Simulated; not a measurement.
# H8NO2ScSi2: single points with varied inputs

How do the results and run time of H8NO2ScSi2 respond when the settings are drawn wide?

Method: the settings change from run to run; program: unnamed code, Gaussian basis.

### 1 The relaxed structure

The geometry comes from an earlier relaxation with PBE0-D4 in a triple-zeta def2 set; it is a stationary point, not always the lowest conformer.

SMILES `[NH2][Sc]([O][SiH3])[O][SiH3]`, 14 atoms, charge 0, spin multiplicity 1.

Atoms are counted from 1 here; the program's logs count them from 0.

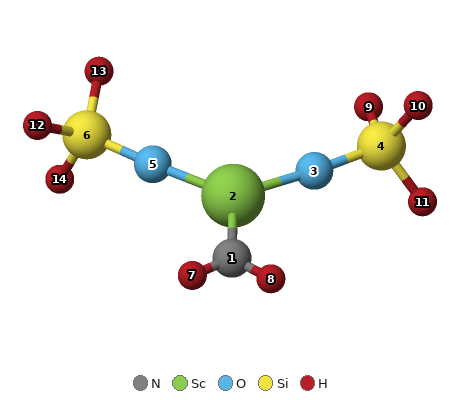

The geometry (nitrogen grey, scandium green, oxygen blue, silicon yellow, hydrogen red); atoms are numbered from 1 in the order of the file.

### 2 wPBEh/cc-pVTZ

This run has multiplicity 3.

Contents of in.yaml:

```yaml
crystal:
  periodic: [false, false, false]
  atoms:
    - {symbol: N, position_ang: [-1.715397, -2.084573, 0.238008]}
    - {symbol: Sc, position_ang: [-0.464726, -0.565944, 0.064918]}
    - {symbol: O, position_ang: [1.366731, -0.952638, -0.251536]}
    - {symbol: Si, position_ang: [2.957299, -1.173759, -0.512894]}
    - {symbol: O, position_ang: [-1.171239, 1.188676, 0.225287]}
    - {symbol: Si, position_ang: [-1.675052, 2.731785, 0.335138]}
    - {symbol: H, position_ang: [-2.711579, -2.023127, 0.407308]}
    - {symbol: H, position_ang: [-1.479183, -3.066947, 0.174603]}
    - {symbol: H, position_ang: [3.634496, 0.122351, -0.797265]}
    - {symbol: H, position_ang: [3.601679, -1.785854, 0.682527]}
    - {symbol: H, position_ang: [3.174684, -2.077848, -1.676617]}
    - {symbol: H, position_ang: [-2.774065, 2.854316, 1.333205]}
    - {symbol: H, position_ang: [-0.560387, 3.624680, 0.758634]}
    - {symbol: H, position_ang: [-2.183262, 3.208882, -0.981327]}
basis:
  gaussian: {orbitals: cc-pVTZ}
magnetization: {spin_polarized: true, initial_magnetization: 2}
hamiltonian: {xc: {name: wPBEh}}
output: {forces: true}
```

The run is started by

```bash
$ dft run in.yaml --threads 2 --pin off --events-out ev --progress --plain --max-ram 32768MiB --backend cuda --devices 0, --max-vram 18GiB
```

Output:

```text
Functional definition: wPBEh
  name "wPBEh"
  cite "Heyd, Scuseria & Ernzerhof, J. Chem. Phys. 118, 8207 (2003) doi:10.1063/1.1564060"
  cite "Krukau, Vydrov, Izmaylov & Scuseria, J. Chem. Phys. 125, 224106 (2006) doi:10.1063/1.2404663"
  cite "Heyd & Scuseria, J. Chem. Phys. 120, 7274 (2004) doi:10.1063/1.1668634"
  cite "Ernzerhof & Perdew, J. Chem. Phys. 109, 3313 (1998) doi:10.1063/1.476928"
  cite "Perdew, Burke & Ernzerhof, Phys. Rev. Lett. 77, 3865 (1996) doi:10.1103/PhysRevLett.77.3865"
  parent pbe
  parameter a = 0.25
  parameter omega = 0.11/bohr
  exchange = wpbe_x - a*pbe_x_sr(omega) + a*exact_x_sr(omega)
  correlation = pbe_c
2122 factors; their error is unknown
176 factors; integrals over basis functions are off by at most 2.8e-6 eV
mean field evaluation 1: about -42136.0126 eV, gradient 7.6e1 eV
mean field evaluation 2: about -41923.1924 eV, gradient 2.0e2 eV
mean field evaluation 4: about -42144.3212 eV, gradient 4.4e1 eV
mean field evaluation 8: about -42159.3096 eV, gradient 1.7e0 eV
mean field evaluation 16: about -42159.4380 eV, gradient 1.9e-3 eV
mean field evaluation 32: about -42150.3706 eV, gradient 2.8e1 eV
mean field -42159.43796791 eV, -1549.3307686274 hartree, gradient 2.6e-5 eV, S^2 2.004706; 8 other end points of the search recorded, 0 dependent functions left out
the calculation of the forces begins
reference -42159.43805669 eV, -1549.3307718900 hartree; 41, 39 occupied and 297, 299 virtual orbitals, 2122 factors
Total energy: -42159.43805669 eV, -1549.3307718900 hartree
Atom 0 at    -1.715397    -2.084573     0.238008 Å, force    -2.357128    -2.865077     0.324244 eV/Å
Atom 1 at    -0.464726    -0.565944     0.064918 Å, force     2.770077     3.359469    -0.379095 eV/Å
Atom 2 at     1.366731    -0.952638    -0.251536 Å, force     0.144248    -0.237783    -0.028228 eV/Å
Atom 3 at     2.957299    -1.173759    -0.512894 Å, force    -0.084458     0.110266     0.014491 eV/Å
Atom 4 at    -1.171239     1.188676     0.225287 Å, force    -0.259581     0.099405     0.042659 eV/Å
Atom 5 at    -1.675052     2.731785     0.335138 Å, force     0.123265    -0.062511    -0.022424 eV/Å
Atom 6 at    -2.711579    -2.023127     0.407308 Å, force    -0.457144    -0.024772     0.077976 eV/Å
Atom 7 at    -1.479183    -3.066947     0.174603 Å, force     0.056086    -0.456894    -0.021304 eV/Å
Atom 8 at     3.634496     0.122351    -0.797265 Å, force     0.066505     0.017068    -0.014297 eV/Å
Atom 9 at     3.601679    -1.785854     0.682527 Å, force     0.072219    -0.048163     0.036480 eV/Å
Atom 10 at     3.174684    -2.077848    -1.676617 Å, force     0.051290    -0.063430    -0.053382 eV/Å
Atom 11 at    -2.774065     2.854316     1.333205 Å, force    -0.079317     0.038127     0.046691 eV/Å
Atom 12 at    -0.560387     3.624680     0.758634 Å, force     0.004751     0.070783     0.015978 eV/Å
Atom 13 at    -2.183262     3.208882    -0.981327 Å, force    -0.050812     0.063512    -0.039789 eV/Å
Dipole moment:    -0.942416    -1.145627     0.130155 e Å
```

Wall time 24 s (1 × H100 (card shared with other runs) with 2 threads of AMD EPYC 7R13, shared host); peak host memory 1.1 GiB.

Largest force 4.371 eV/Å, dipole 7.15 D, ⟨S²⟩ 2.005.

### 3 RPBE/def2-TZVP

Set apart from the defaults: high accuracy.

in.yaml, as its differences from that of step 2:

```diff
@@ -18,5 +18,5 @@
 basis:
-  gaussian: {orbitals: cc-pVTZ}
-magnetization: {spin_polarized: true, initial_magnetization: 2}
-hamiltonian: {xc: {name: wPBEh}}
+  gaussian: {orbitals: def2-TZVP}
+hamiltonian: {xc: {name: RPBE}}
+accuracy: high
 output: {forces: true}
```

The run is started by

```bash
$ dft run in.yaml --threads 2 --pin off --events-out ev --progress --plain --max-ram 32768MiB --backend cpu
```

Output:

```text
Functional definition: RPBE
  name "RPBE"
  cite "Hammer, Hansen & Nørskov, Phys. Rev. B 59, 7413 (1999) doi:10.1103/PhysRevB.59.7413"
  cite "Perdew, Burke & Ernzerhof, Phys. Rev. Lett. 77, 3865 (1996) doi:10.1103/PhysRevLett.77.3865"
  parameter kappa = 0.804
  parameter beta = 0.06672455060314922
  exchange = rpbe_x(kappa = kappa, mu = beta*pi^2/3)
  correlation = pbe_c(beta = beta)
4877 factors; integrals over basis functions are off by at most 8.1e-8 eV
mean field evaluation 1: about -42149.5904 eV, gradient 1.2e2 eV
mean field evaluation 2: about -41783.4075 eV, gradient 4.5e2 eV
mean field evaluation 4: about -42172.0898 eV, gradient 4.0e1 eV
mean field evaluation 8: about -42175.8847 eV, gradient 1.6e-1 eV
mean field evaluation 16: about -42175.8773 eV, gradient 1.5e-4 eV
mean field -42175.87732796 eV, -1549.9349039663 hartree, gradient 6.2e-8 eV, S^2 0.000000; 0 other end points of the search recorded, 0 dependent functions left out
the calculation of the forces begins
reference -42175.87733472 eV, -1549.9349042147 hartree; 40, 40 occupied and 220, 220 virtual orbitals, 4877 factors
Total energy: -42175.87733472 eV, -1549.9349042147 hartree
Atom 0 at    -1.715397    -2.084573     0.238008 Å, force     0.029469     0.031385    -0.003317 eV/Å
Atom 1 at    -0.464726    -0.565944     0.064918 Å, force    -0.013739    -0.016286     0.001458 eV/Å
Atom 2 at     1.366731    -0.952638    -0.251536 Å, force    -0.298424    -0.011321     0.048236 eV/Å
Atom 3 at     2.957299    -1.173759    -0.512894 Å, force     0.562061    -0.068433    -0.097329 eV/Å
Atom 4 at    -1.171239     1.188676     0.225287 Å, force     0.046021    -0.298273    -0.013692 eV/Å
Atom 5 at    -1.675052     2.731785     0.335138 Å, force    -0.171151     0.546744     0.043535 eV/Å
Atom 6 at    -2.711579    -2.023127     0.407308 Å, force    -0.425070     0.007186     0.071156 eV/Å
Atom 7 at    -1.479183    -3.066947     0.174603 Å, force     0.082001    -0.419672    -0.024100 eV/Å
Atom 8 at     3.634496     0.122351    -0.797265 Å, force     0.119712     0.181365    -0.042935 eV/Å
Atom 9 at     3.601679    -1.785854     0.682527 Å, force     0.109964    -0.089155     0.170141 eV/Å
Atom 10 at     3.174684    -2.077848    -1.676617 Å, force     0.048073    -0.132819    -0.170713 eV/Å
Atom 11 at    -2.774065     2.854316     1.333205 Å, force    -0.164062     0.034589     0.144862 eV/Å
Atom 12 at    -0.560387     3.624680     0.758634 Å, force     0.152900     0.149477     0.061552 eV/Å
Atom 13 at    -2.183262     3.208882    -0.981327 Å, force    -0.077757     0.085213    -0.188855 eV/Å
Dipole moment:    -0.228450    -0.277882     0.032191 e Å
```

It took 31 s on 2 threads of AMD EPYC 7R13, shared host; peak memory 1.8 GiB.

Largest force 0.575 eV/Å, dipole 1.73 D.

### 4 PBE0-DH/aug-pcseg-2

This run has finite nuclei.

in.yaml, as its differences from that of step 3:

```diff
@@ -18,5 +18,4 @@
 basis:
-  gaussian: {orbitals: def2-TZVP}
-hamiltonian: {xc: {name: RPBE}}
-accuracy: high
+  gaussian: {orbitals: aug-pcseg-2, nuclear_model: gaussian}
+hamiltonian: {xc: {name: PBE0-DH}}
 output: {forces: true}
```

The run is started by

```bash
$ dft run in.yaml --threads 2 --pin off --events-out ev --progress --plain --max-ram 32768MiB --backend cuda --devices 0, --max-vram 18GiB
```

Output:

```text
Functional definition: PBE0-DH
  name "PBE0-DH"
  cite "Brémond & Adamo, J. Chem. Phys. 135, 024106 (2011) doi:10.1063/1.3604569"
  cite "Perdew, Burke & Ernzerhof, Phys. Rev. Lett. 77, 3865 (1996) doi:10.1103/PhysRevLett.77.3865"
  parameter a = 1/2
  parameter c = 1/8
  exchange = (1 - a)*pbe_x + a*exact_x
  correlation = (1 - c)*pbe_c + c*(mp2_os + mp2_ss)
3204 factors; integrals over basis functions are off by at most 9.7e-4 eV
mean field evaluation 1: about -42138.7610 eV, gradient 9.5e1 eV
mean field evaluation 2: about -42138.8639 eV, gradient 9.5e1 eV
mean field evaluation 4: about -42154.1599 eV, gradient 1.5e1 eV
mean field evaluation 8: about -42154.6336 eV, gradient 1.5e0 eV
mean field evaluation 16: about -42154.6378 eV, gradient 6.5e-4 eV
mean field -42154.63779022 eV, -1549.1543653507 hartree, gradient 1.4e-6 eV, S^2 0.000000; 0 other end points of the search recorded, 0 dependent functions left out
18 core orbitals not correlated: weight in the atoms' cores, before any rotation towards them, 1.000 or more for the frozen orbitals, at most 0.000 for the correlated occupied ones
reference -42154.63783714 eV, -1549.1543670752 hartree; 22, 22 occupied and 463, 463 virtual orbitals, 3204 factors
second order -42.89867410 eV of doubles, -0.00000000 eV of singles
the calculation of the forces begins
Total energy: -42160.00017141 eV, -1549.3514292247 hartree
Atom 0 at    -1.715397    -2.084573     0.238008 Å, force    -0.155440    -0.192150     0.022652 eV/Å
Atom 1 at    -0.464726    -0.565944     0.064918 Å, force     0.030418     0.037490    -0.005034 eV/Å
Atom 2 at     1.366731    -0.952638    -0.251536 Å, force     0.192847    -0.005324    -0.027580 eV/Å
Atom 3 at     2.957299    -1.173759    -0.512894 Å, force    -0.100402     0.003809     0.011219 eV/Å
Atom 4 at    -1.171239     1.188676     0.225287 Å, force    -0.040360     0.190741     0.006965 eV/Å
Atom 5 at    -1.675052     2.731785     0.335138 Å, force     0.020593    -0.099191    -0.000599 eV/Å
Atom 6 at    -2.711579    -2.023127     0.407308 Å, force     0.199363    -0.028403    -0.034468 eV/Å
Atom 7 at    -1.479183    -3.066947     0.174603 Å, force    -0.063256     0.196815     0.015089 eV/Å
Atom 8 at     3.634496     0.122351    -0.797265 Å, force    -0.056978    -0.102200     0.024951 eV/Å
Atom 9 at     3.601679    -1.785854     0.682527 Å, force    -0.051572     0.050399    -0.092772 eV/Å
Atom 10 at     3.174684    -2.077848    -1.676617 Å, force    -0.018980     0.071236     0.091745 eV/Å
Atom 11 at    -2.774065     2.854316     1.333205 Å, force     0.087113    -0.011771    -0.079539 eV/Å
Atom 12 at    -0.560387     3.624680     0.758634 Å, force    -0.085791    -0.073130    -0.035089 eV/Å
Atom 13 at    -2.183262     3.208882    -0.981327 Å, force     0.042447    -0.038322     0.102458 eV/Å
Dipole moment:    -0.197121    -0.239855     0.027871 e Å
```

Wall time 24 s (1 × H100 (card shared with other runs) with 2 threads of AMD EPYC 7R13, shared host); peak host memory 4.3 GiB.

Largest force 0.248 eV/Å, dipole 1.50 D.

### 5 PBE/def2-SVPD

Options: D3(BJ) dispersion.

in.yaml, as its differences from that of step 4:

```diff
@@ -18,4 +18,4 @@
 basis:
-  gaussian: {orbitals: aug-pcseg-2, nuclear_model: gaussian}
-hamiltonian: {xc: {name: PBE0-DH}}
+  gaussian: {orbitals: def2-SVPD}
+hamiltonian: {xc: {name: PBE}, dispersion: d3bj}
 output: {forces: true}
```

The run is started by

```bash
$ dft run in.yaml --threads 2 --pin off --events-out ev --progress --plain --max-ram 32768MiB --backend cpu
```

Output:

```text
Functional definition: PBE
  name "PBE"
  cite "Perdew, Burke & Ernzerhof, Phys. Rev. Lett. 77, 3865 (1996) doi:10.1103/PhysRevLett.77.3865"
  parent pbe
  parameter kappa = 0.804
  parameter beta = 0.06672455060314922
  exchange = pbe_x(kappa = kappa, mu = beta*pi^2/3)
  correlation = pbe_c(beta = beta)
1902 factors; their error is unknown
mean field evaluation 1: about -42118.4048 eV, gradient 1.2e2 eV
mean field evaluation 2: about -41713.0851 eV, gradient 4.3e2 eV
mean field evaluation 4: about -42139.9342 eV, gradient 3.9e1 eV
mean field evaluation 8: about -42144.1169 eV, gradient 1.7e-1 eV
mean field evaluation 16: about -42144.0718 eV, gradient 2.1e-3 eV
mean field -42144.07178964 eV, -1548.7660719916 hartree, gradient 5.8e-5 eV, S^2 0.000000; 0 other end points of the search recorded, 0 dependent functions left out
the calculation of the forces begins
reference -42144.07187627 eV, -1548.7660751751 hartree; 40, 40 occupied and 172, 172 virtual orbitals, 1902 factors
Total energy: -42144.35121744 eV, -1548.7763407737 hartree
Atom 0 at    -1.715397    -2.084573     0.238008 Å, force     0.272127     0.325230    -0.036901 eV/Å
Atom 1 at    -0.464726    -0.565944     0.064918 Å, force    -0.018908    -0.022023     0.001832 eV/Å
Atom 2 at     1.366731    -0.952638    -0.251536 Å, force    -1.206461     0.126808     0.199878 eV/Å
Atom 3 at     2.957299    -1.173759    -0.512894 Å, force     1.170171    -0.153332    -0.198107 eV/Å
Atom 4 at    -1.171239     1.188676     0.225287 Å, force     0.344852    -1.177296    -0.080693 eV/Å
Atom 5 at    -1.675052     2.731785     0.335138 Å, force    -0.364830     1.136825     0.087363 eV/Å
Atom 6 at    -2.711579    -2.023127     0.407308 Å, force    -0.554165     0.049773     0.094030 eV/Å
Atom 7 at    -1.479183    -3.066947     0.174603 Å, force     0.146197    -0.540663    -0.037782 eV/Å
Atom 8 at     3.634496     0.122351    -0.797265 Å, force     0.141298     0.267837    -0.057241 eV/Å
Atom 9 at     3.601679    -1.785854     0.682527 Å, force     0.129220    -0.125818     0.248704 eV/Å
Atom 10 at     3.174684    -2.077848    -1.676617 Å, force     0.040816    -0.188832    -0.240185 eV/Å
Atom 11 at    -2.774065     2.854316     1.333205 Å, force    -0.228899     0.021593     0.205816 eV/Å
Atom 12 at    -0.560387     3.624680     0.758634 Å, force     0.231639     0.185550     0.086337 eV/Å
Atom 13 at    -2.183262     3.208882    -0.981327 Å, force    -0.103057     0.094348    -0.273053 eV/Å
Dipole moment:    -0.210046    -0.255603     0.029019 e Å
```

Wall time 5 s (2 threads of AMD EPYC 7R13, shared host); peak memory 0.36 GiB.

Largest force 1.229 eV/Å, dipole 1.60 D.

### 6 wB97M-V/aug-cc-pVDZ

in.yaml, as its differences from that of step 5:

```diff
@@ -18,4 +18,4 @@
 basis:
-  gaussian: {orbitals: def2-SVPD}
-hamiltonian: {xc: {name: PBE}, dispersion: d3bj}
+  gaussian: {orbitals: aug-cc-pVDZ}
+hamiltonian: {xc: {name: wB97M-V}}
 output: {forces: true}
```

Launched as before.

Output:

```text
Functional definition: wB97M-V
  name "wB97M-V"
  cite "Mardirossian & Head-Gordon, J. Chem. Phys. 144, 214110 (2016) doi:10.1063/1.4952647"
  cite "Becke, J. Chem. Phys. 107, 8554 (1997) doi:10.1063/1.475007"
  cite "Vydrov & Van Voorhis, J. Chem. Phys. 133, 244103 (2010) doi:10.1063/1.3521275"
  # Of w^i u^j: cxij and so on, Table III.
  parameter omega = 0.3/bohr
  parameter cx = 0.15
  parameter cx01 = 1.007
  parameter cx10 = 0.259
  parameter css00 = 0.443
  parameter css04 = -1.437
  parameter css10 = -4.535
  parameter css20 = -3.390
  parameter css43 = 4.278
  parameter cos00 = 1.000
  parameter cos10 = 1.358
  parameter cos20 = 2.924
  parameter cos21 = -8.812
  parameter cos60 = -1.390
  parameter cos61 = 9.142
  parameter b = 6.0
  parameter c = 0.01
  gx(w, u) = 1 - cx + cx01*u + cx10*w
  gss(w, u) = css00 + css04*u^4 + css10*w + css20*w^2 + css43*w^4*u^3
  gos(w, u) = cos00 + cos10*w + (cos20 + cos21*u)*w^2 + (cos60 + cos61*u)*w^6
  exchange = spin_sum(e_x_unif_sr(omega)*gx(b97_w, b97_u_x)) + cx*exact_x_sr(omega) + exact_x_lr(omega)
  correlation = spin_sum(e_c_pw_mod_same_spin*gss(b97_w, b97_u_same))
      + integral(e_c_pw_mod_opposite_spin*gos(b97_w_opposite, b97_u_opposite)) + vv10(b, c)
2497 factors; integrals over basis functions are off by at most 1.0e-3 eV
988 factors; integrals over basis functions are off by at most 1.8e-5 eV
mean field evaluation 1: about -42155.2973 eV, gradient 9.5e1 eV
mean field evaluation 2: about -42139.4008 eV, gradient 1.4e2 eV
mean field evaluation 4: about -42172.3456 eV, gradient 4.2e0 eV
mean field evaluation 8: about -42172.4246 eV, gradient 3.0e-1 eV
mean field evaluation 16: about -42172.4252 eV, gradient 2.9e-4 eV
mean field -42172.42523239 eV, -1549.8080417937 hartree, gradient 2.4e-5 eV, S^2 0.000000; 0 other end points of the search recorded, 0 dependent functions left out
the calculation of the forces begins
reference -42172.42536189 eV, -1549.8080465530 hartree; 40, 40 occupied and 214, 214 virtual orbitals, 2497 factors
Total energy: -42172.42536189 eV, -1549.8080465530 hartree
Atom 0 at    -1.715397    -2.084573     0.238008 Å, force     0.070752     0.081995    -0.008891 eV/Å
Atom 1 at    -0.464726    -0.565944     0.064918 Å, force    -0.007126    -0.008528    -0.000111 eV/Å
Atom 2 at     1.366731    -0.952638    -0.251536 Å, force    -1.375310     0.173609     0.225937 eV/Å
Atom 3 at     2.957299    -1.173759    -0.512894 Å, force     1.551239    -0.216800    -0.259856 eV/Å
Atom 4 at    -1.171239     1.188676     0.225287 Å, force     0.419438    -1.337455    -0.090849 eV/Å
Atom 5 at    -1.675052     2.731785     0.335138 Å, force    -0.494358     1.505236     0.112823 eV/Å
Atom 6 at    -2.711579    -2.023127     0.407308 Å, force    -0.204522    -0.013590     0.034006 eV/Å
Atom 7 at    -1.479183    -3.066947     0.174603 Å, force     0.022795    -0.203353    -0.009374 eV/Å
Atom 8 at     3.634496     0.122351    -0.797265 Å, force     0.014269     0.065007    -0.008421 eV/Å
Atom 9 at     3.601679    -1.785854     0.682527 Å, force     0.014034    -0.025541     0.060272 eV/Å
Atom 10 at     3.174684    -2.077848    -1.676617 Å, force    -0.007449    -0.041318    -0.051564 eV/Å
Atom 11 at    -2.774065     2.854316     1.333205 Å, force    -0.047097    -0.012264     0.044040 eV/Å
Atom 12 at    -0.560387     3.624680     0.758634 Å, force     0.061053     0.026359     0.017046 eV/Å
Atom 13 at    -2.183262     3.208882    -0.981327 Å, force    -0.017718     0.006643    -0.065058 eV/Å
Dipole moment:    -0.187914    -0.228717     0.026587 e Å
```

Run time: 43 s. Hardware: 2 threads of AMD EPYC 7R13, shared host; peak memory 1.8 GiB.

Largest force 1.588 eV/Å, dipole 1.43 D.

(Part 1 of 2 ends here.)
